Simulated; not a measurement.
# Atomic motion in the optical modes of MoSe₂

MoSe₂, hexagonal, space group P6₃/mmc (No. 194). Drawn are two of the zone-centre modes. The arrows give direction and relative size of each atom's displacement. Modes computed with PBE+D3(BJ) by linear response (a plane-wave cutoff of 420 eV and 9 × 9 × 2 k-points), at the computed lattice constants.

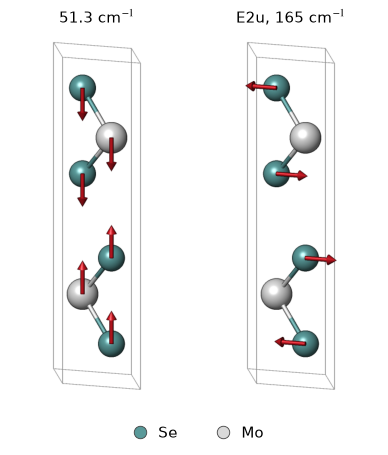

The mode at 51.3 cm⁻¹: Se has 61 % of the kinetic energy. The E2u mode at 165 cm⁻¹ is twofold, so the motion can also point elsewhere; in it only Se atoms move.

The run (DFPT phonons and Raman tensors, PBE+D3(BJ), MoSe2, 6 atoms, k-mesh 9×9×2, cutoff 420 eV) took 12 min on 4 threads of Intel Xeon Platinum 8488C (Sapphire Rapids), shared host.
